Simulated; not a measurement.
**ZnS: field-gradient calculation**

System: ZnS (R3m, 10 atoms in the cell).
Method: DFT, PBE, plane-wave PAW, default files, scalar-relativistic, no spin polarisation.

The structure derives from an entry of the Crystallography Open Database.

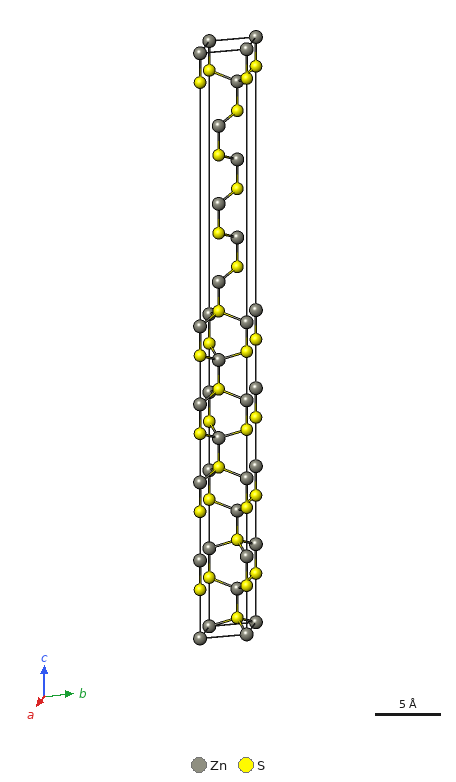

The input geometry (ball-and-stick view of the cell 3 times as large as that of the calculation, set on its symmetry axes, seen slightly off an axis).

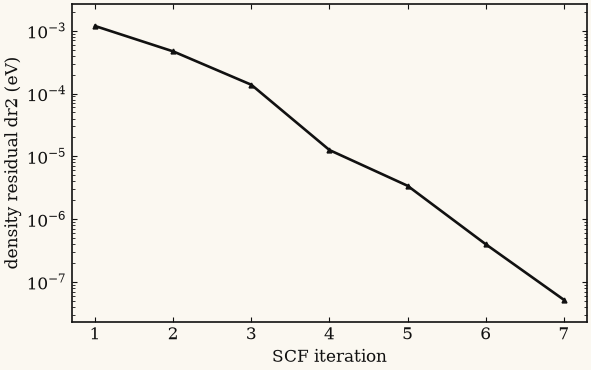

Convergence of the self-consistent field: density residual dr2 against the SCF iteration. The residual falls at every step.

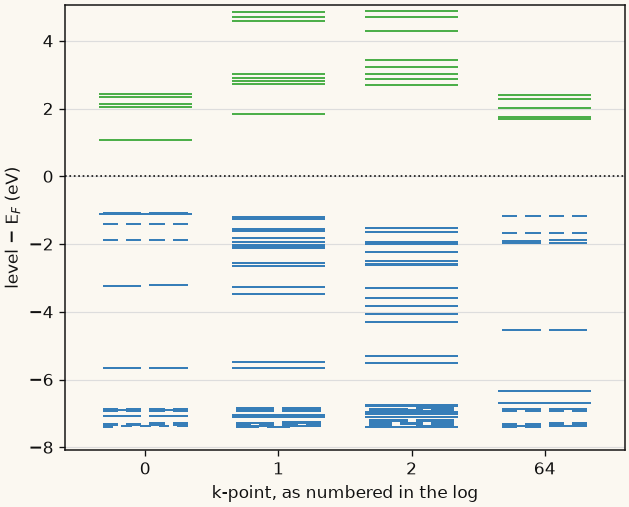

Kohn–Sham levels near the Fermi level (dotted) at the few k-points that the log prints; levels within 0.02 eV of each other stand side by side. Among these points the highest filled and lowest empty levels are 2.15 eV apart, which is the gap on the mesh.

These pictures come from the run below.

**Input file**
```yaml
crystal:
  lattice:
    - [1.915, 1.1056257655, 15.6266633333]
    - [-1.915, 1.1056257655, 15.6266633333]
    - [0.0, -2.211251531, 15.6266633333]
  atoms:
    - { symbol: Zn, position: [0.0, 0.0, 0.0] }
    - { symbol: Zn, position: [0.7333366667, 0.7333366667, 0.7333366667] }
    - { symbol: Zn, position: [0.4666633333, 0.4666633333, 0.4666633333] }
    - { symbol: Zn, position: [0.8666666667, 0.8666666667, 0.8666666667] }
    - { symbol: Zn, position: [0.6000033333, 0.6000033333, 0.6000033333] }
    - { symbol: S, position: [0.05, 0.05, 0.05] }
    - { symbol: S, position: [0.7833366667, 0.7833366667, 0.7833366667] }
    - { symbol: S, position: [0.5166633333, 0.5166633333, 0.5166633333] }
    - { symbol: S, position: [0.9166666667, 0.9166666667, 0.9166666667] }
    - { symbol: S, position: [0.6500033333, 0.6500033333, 0.6500033333] }
kpoints:
  mp_grid: { grid: [8, 8, 8] }
scf:
  occupations: { method: fermi_dirac, width: 0.01 }
hamiltonian:
  xc: pbe
  pseudopotentials: { kind: paw }
output:
  forces: true
  stress: true
  populations: true
  efg:
    quadrupole_moments_barn: { Zn: 0.122, S: -0.0694 }
    contact_densities: true
```

Launch command:
```bash
dft run input.yaml --threads 1 --pin off --max-ram 3072MiB --backend cpu --events-out ev --progress --plain --runs-dir out
```

**Log**
```
basis.fft_grid_basis auto: the FFT boxes are laid along the combinations [[1, 0, -1], [0, 1, -1], [0, 0, 1]] of the cell's own vectors, 3.830, 3.830 and 15.782 Å long. The dense box has 27×27×108 points. Along the cell's own vectors, as sized, it would have 108×108×108, 16.00 times as many. Of the 6 symmetry operations that the crystal satisfies within crystal.symmetry.tolerance (time reversal apart; of a slab, those that keep its plane) the dense box along the cell's own vectors carries 6, and the one as laid loses 4 of those. basis.fft_grid_basis: typed keeps the cell's own vectors: state it where this run's energies or levels are differenced outside the engine with another run's, or held beside a run that keeps those vectors.
Engine: dft, aarch64-unknown-linux-gnu
Pseudopotentials: kind: paw
Pseudopotential: Zn, paw, valence charge 12, recommended cutoff 420 eV (normal), Zn.paw
Pseudopotential: S, paw, valence charge 6, recommended cutoff 420 eV (normal), S.paw
Functional definition: PBE
  parameter kappa = 0.804
  parameter beta = 0.06672455060314922
  exchange = pbe_x(kappa = kappa, mu = beta*pi^2/3)
  correlation = pbe_c(beta = beta)
Crystal: 10 atoms, lattice volume = 198.516 Å³
Basis set: ecut = 420 eV, 3875 PW (Γ), FFT grids on a1−a3, a2−a3, a3, exchange–correlation on 54×54×216 points (8 copies of the dense FFT grid, shifted against one another)
Bands: 55, of which v1, the nominal top of the filled ones, is band 45 counted from 1 (44 counted from 0)
Symmetry: 6 space group operations
Space group: R3m (ITA 160), of the structure as read, at distance tolerance 5.8e-5 Å
k-points: 65 of 512 (time reversal used)
Non-local potential: Zn, projectors of the file, l = 0: 2, l = 1: 2, l = 2: 3, l = 3: 1
Non-local potential: S, projectors of the file, l = 0: 2, l = 1: 2, l = 2: 2
PAW form: soft (Blöchl's): semilocal exchange-correlation on the pseudo side does not see the compensation charge
PAW one-centre angular grid: Zn, 590 points (default); XC on 64 Gauss nodes
PAW one-centre angular grid: S, 110 points (default); XC on 64 Gauss nodes
Initial density: superposition of atomic densities (neutral atoms: chi_scale 0, normalization atom), corrected by the library's trained network
Initial wavefunctions: pseudopotential atomic-orbital guess
Functional: x = pbe(κ = 0.804, μ = 0.2195149727645171), c = pbe(β = 0.06672455060314922)
SCF iter   1: F=—  HF=-21113.634833 eV  |F-HF|=—  |Δ(HF+E_count)|=         —  Δρ=5.66e-4  dr2=1.19e-3  ethr=1.77e-3  ⟨swp⟩=9.1  Hψ=15879  notcnv=0  defer=7
preconditioner: auto → Resta (q_TF=auto, 2.391 Å⁻¹)  ε∞=6.6  [insulator: Δε(μ)=2.141 eV  Ē_g=10.606 eV  σ=0.010 eV  W_gap=1.00  n_scr=52 (ndim 8)  ℏωp=25.0 eV  f_vac=0.038  D(μ)=0.00/eV (n_scr^D=0)  ε∞_Penn≈6.6]
SCF iter   2: F=—  HF=-21113.636077 eV  |F-HF|=—  |Δ(HF+E_count)|=   1.24e-3  Δρ=4.50e-4  dr2=4.69e-4  ethr=1.32e-6  ⟨swp⟩=3.2  Hψ=8855  notcnv=0  defer=256
SCF iter   3: F=—  HF=-21113.636318 eV  |F-HF|=—  |Δ(HF+E_count)|=   2.41e-4  Δρ=3.59e-4  dr2=1.38e-4  ethr=5.21e-7  ⟨swp⟩=2.0  Hψ=6269  notcnv=0  defer=256
SCF iter   4: F=—  HF=-21113.636226 eV  |F-HF|=—  |Δ(HF+E_count)|=   9.12e-5  Δρ=7.88e-5  dr2=1.26e-5  ethr=1.54e-7  ⟨swp⟩=2.0  Hψ=5918  notcnv=0  defer=256
SCF iter   5: F=—  HF=-21113.636313 eV  |F-HF|=—  |Δ(HF+E_count)|=   8.63e-5  Δρ=3.18e-5  dr2=3.40e-6  ethr=1.40e-8  ⟨swp⟩=2.0  Hψ=4293  notcnv=0  defer=256
SCF iter   6: F=—  HF=-21113.636314 eV  |F-HF|=—  |Δ(HF+E_count)|=   1.30e-6  Δρ=1.14e-5  dr2=3.99e-7  ethr=3.78e-9  ⟨swp⟩=2.3  Hψ=5051  notcnv=0  defer=256
SCF iter   7: F=-21113.636314 eV  HF=-21113.636314 eV  |F-HF|=5.79e-8  |Δ(HF+E_count)|=   1.73e-7  Δρ=6.04e-6  dr2=5.20e-8  ethr=1.11e-10  ⟨swp⟩=10.0  Hψ=15957  notcnv=0
SCF 1 converged in 7 iterations: F = -21113.636314 eV  dr2 = 5.20e-8
  greatest PAW one-centre occupation: 0.983 electrons in one spin orbital (limit 2), on the Zn atom at site 0 (counted from 0), in its partial waves of l = 2
SCF converged after 7 iterations
Free energy (F): -21113.636314 eV
Harris-Foulkes:  -21113.636314 eV  (|F-HF|=5.79e-8)
Internal energy: -21113.636314 eV  (E = F + TS)
E sigma→0 (E₀):  -21113.636314 eV
Fermi energy:    6.794635 eV
--- Per-component energies (eV) ---
  E_band       = 20.158068
  E_kinetic    = 1191.182476
  E_local      = -10237.731338  (includes V_loc(G=0)·N_el)
  E_nonlocal   = 3214.106479
  E_hartree    = 4281.253692
  E_xc         = -1171.708588
  E_vxc        = -697.376160  (∫ρ·V_xc dr)
  E_paw        = -12143.110654  (= ΣΔE_a)
  E_vpaw       = -2012.529002  (= ΣTr[D̂ρ^β])
  E_aug_tail   = -0.001800  (compensation charges beyond the density's cutoff)
  E_ewald      = -6247.626581
  E_smearing   = -0.000000  (= −TS)
  E_closure    = -0.000000  (closes the sum)
  Σ components = -21113.636314   (vs F -21113.636314, Δ=0.00e0)
--- Forces (eV/Å), atoms counted from 1 ---
  atom   1  Zn     0.00000000     0.00000000    -0.00709040
  atom   2  Zn    -0.00000000    -0.00000000    -0.00370405
  atom   3  Zn    -0.00000000    -0.00000000    -0.01617326
  atom   4  Zn     0.00000000     0.00000000    -0.00807768
  atom   5  Zn    -0.00000000    -0.00000000    -0.00870209
  atom   6  S      0.00000000     0.00000000     0.03582378
  atom   7  S      0.00000000     0.00000000    -0.01944651
  atom   8  S     -0.00000000    -0.00000000     0.01230653
  atom   9  S      0.00000000     0.00000000     0.00813999
  atom  10  S     -0.00000000    -0.00000000     0.00693639
  max |Σ_I F_I| component: 1.27e-5 eV/Å
--- Stress (GPa, compression-positive) ---
        1.025289       0.000000       0.000000
        0.000000       1.025289       0.000000
        0.000000       0.000000       1.498700
  P = ⅓ Tr σ = 1.1831 GPa (11.831 kbar)
--- PAW observables at the nuclei: V_zz in 10²¹ V/m², potentials from the cell's mean, atoms counted from 1 ---
  atom   1  Zn V_zz =    -0.067665   η = 0.0000   by run symmetry: allowed   C_q = -0.1996 MHz
            electrostatic potential = -3941.505490 V   contact ρ = 166603.484443 e/Å³
  atom   2  Zn V_zz =    +0.055017   η = 0.0000   by run symmetry: allowed   C_q = +0.1623 MHz
            electrostatic potential = -3941.506622 V   contact ρ = 166603.522266 e/Å³
  atom   3  Zn V_zz =    -0.097255   η = 0.0000   by run symmetry: allowed   C_q = -0.2869 MHz
            electrostatic potential = -3941.494207 V   contact ρ = 166603.635355 e/Å³
  atom   4  Zn V_zz =    -0.052407   η = 0.0000   by run symmetry: allowed   C_q = -0.1546 MHz
            electrostatic potential = -3941.497955 V   contact ρ = 166603.472401 e/Å³
  atom   5  Zn V_zz =    -0.056029   η = 0.0000   by run symmetry: allowed   C_q = -0.1653 MHz
            electrostatic potential = -3941.502528 V   contact ρ = 166603.475328 e/Å³
  atom   6  S  V_zz =    +0.118713   η = 0.0000   by run symmetry: allowed   C_q = -0.1992 MHz
            electrostatic potential = -1632.956071 V   contact ρ = 19765.134171 e/Å³
  atom   7  S  V_zz =    +0.018295   η = 0.0000   by run symmetry: allowed   C_q = -0.0307 MHz
            electrostatic potential = -1632.935647 V   contact ρ = 19765.125187 e/Å³
  atom   8  S  V_zz =    +0.145597   η = 0.0000   by run symmetry: allowed   C_q = -0.2443 MHz
            electrostatic potential = -1632.950636 V   contact ρ = 19765.109089 e/Å³
  atom   9  S  V_zz =    +0.156794   η = 0.0000   by run symmetry: allowed   C_q = -0.2631 MHz
            electrostatic potential = -1632.951703 V   contact ρ = 19765.105014 e/Å³
  atom  10  S  V_zz =    +0.155546   η = 0.0000   by run symmetry: allowed   C_q = -0.2610 MHz
            electrostatic potential = -1632.955053 V   contact ρ = 19765.100303 e/Å³
--- Band table (eV; the first three rows and the last of 65) ---
  k-point 0: bands = ["-7.3998", "-7.1169", "-7.1113", "-6.5791", "-6.5731", "-0.5982", "-0.5909", "-0.5868", "-0.5868", "-0.5856", "-0.5620", "-0.5620", "-0.5529", "-0.5529", "-0.5103", "-0.5103", "-0.5022", "-0.5022", "-0.2718", "-0.2678", "-0.1388", "-0.1388", "-0.1205", "-0.1205", "-0.1053", "-0.1053", "-0.0800", "-0.0800", "-0.0702", "-0.0702", "1.1339", "1.1388", "3.5629", "3.5710", "4.9028", "4.9028", "4.9110", "4.9110", "5.3831", "5.3831", "5.3900", "5.3900", "5.6683", "5.7140", "5.7140", "7.8602", "8.8508", "8.9407", "9.1349", "9.2279", "12.0008", "12.0008", "12.1001", "12.1537", "12.2503"]
  k-point 1: bands = ["-7.2964", "-7.0432", "-7.0021", "-6.5291", "-6.4982", "-0.6080", "-0.5971", "-0.5906", "-0.5710", "-0.5663", "-0.5384", "-0.5377", "-0.5310", "-0.5291", "-0.5026", "-0.4918", "-0.4814", "-0.4732", "-0.3000", "-0.2502", "-0.1488", "-0.1407", "-0.1269", "-0.1209", "-0.1045", "-0.1041", "-0.0762", "-0.0664", "-0.0522", "-0.0364", "1.1476", "1.3006", "3.3165", "3.5167", "4.1360", "4.2322", "4.6641", "4.6942", "4.7770", "4.8632", "4.9609", "5.1872", "5.2405", "5.5342", "5.5859", "8.6452", "9.5166", "9.6080", "9.7082", "9.8063", "11.3817", "11.5054", "11.6528", "12.2366", "12.2843"]
  k-point 2: bands = ["-7.0196", "-6.8167", "-6.7515", "-6.3870", "-6.3416", "-0.6201", "-0.5961", "-0.5839", "-0.5358", "-0.5225", "-0.5161", "-0.4835", "-0.4768", "-0.4744", "-0.4409", "-0.4334", "-0.4089", "-0.4006", "-0.3068", "-0.2292", "-0.1588", "-0.1340", "-0.1323", "-0.1135", "-0.0983", "-0.0950", "-0.0667", "-0.0571", "0.0042", "0.0486", "1.2675", "1.4855", "2.4907", "2.7433", "2.9535", "3.2068", "3.4989", "4.1834", "4.2194", "4.3010", "4.5653", "4.7937", "4.8606", "5.1364", "5.2730", "9.4750", "9.6771", "9.8062", "10.0097", "10.2238", "11.0734", "11.4855", "11.6866", "11.8875", "12.4613"]
  k-point 64: bands = ["-7.3268", "-7.3206", "-6.8332", "-6.8277", "-6.4718", "-0.6029", "-0.5947", "-0.5848", "-0.5848", "-0.5717", "-0.5717", "-0.5351", "-0.5351", "-0.5267", "-0.5267", "-0.5115", "-0.5068", "-0.4959", "-0.4959", "-0.1381", "-0.1381", "-0.1241", "-0.1241", "-0.0987", "-0.0987", "-0.0856", "-0.0856", "-0.0683", "-0.0683", "0.0913", "0.4530", "2.2527", "2.2579", "4.8297", "4.8297", "4.8850", "4.9005", "5.1112", "5.1112", "5.1188", "5.1188", "5.6176", "5.6176", "5.6236", "5.6236", "8.4796", "8.5425", "8.7996", "9.0801", "9.1813", "12.0106", "12.0539", "12.0539", "12.0945", "12.1108"]
--- Löwdin populations: 10 sites ---
  site symbol       q [e]
     0     Zn     10.7205
     1     Zn     10.7215
     2     Zn     10.7224
     3     Zn     10.7205
     4     Zn     10.7205
     5      S      7.0826
     6      S      7.0822
     7      S      7.0851
     8      S      7.0844
     9      S      7.0846
  spilling = 0.010842 (of n_electrons = 90.000000)
```

**File populations.tsv**
```
# site	symbol	l	j	q
# orbitals = lowdin
# n_electrons = 90.000000
# spilling = 0.010842
0	Zn	0_4S	-	0.744736
0	Zn	2_3D	-	9.975767
1	Zn	0_4S	-	0.745799
1	Zn	2_3D	-	9.975655
2	Zn	0_4S	-	0.746608
2	Zn	2_3D	-	9.975795
3	Zn	0_4S	-	0.744719
3	Zn	2_3D	-	9.975771
4	Zn	0_4S	-	0.744742
4	Zn	2_3D	-	9.975782
5	S	0_3S	-	1.856140
5	S	1_3P	-	5.226420
6	S	0_3S	-	1.855877
6	S	1_3P	-	5.226319
7	S	0_3S	-	1.856041
7	S	1_3P	-	5.229080
8	S	0_3S	-	1.855927
8	S	1_3P	-	5.228478
9	S	0_3S	-	1.855901
9	S	1_3P	-	5.228682
```

**Summary**

```csv
quantity,value
outcome,converged
space group (tolerance 0.01 Å),R3m (160)
electrons treated,90
free energy,−21113.6363 eV
Fermi energy,6.795 eV
gap on the k-point mesh,2.15 eV
pressure,1.18 GPa
field gradient V_zz (10²¹ V/m²),"Zn −0.0677, Zn 0.0550, Zn −0.0973, Zn −0.0524, Zn −0.0560, S 0.12, S 0.0183, S 0.15 (the first 8 of 10 sites)"
largest force (length of the vector),0.036 eV/Å
hardware,"1 thread of Arm Neoverse N1, 54 GiB of memory available, shared host"
wall time,2.7 min
peak memory,0.72 GiB
```
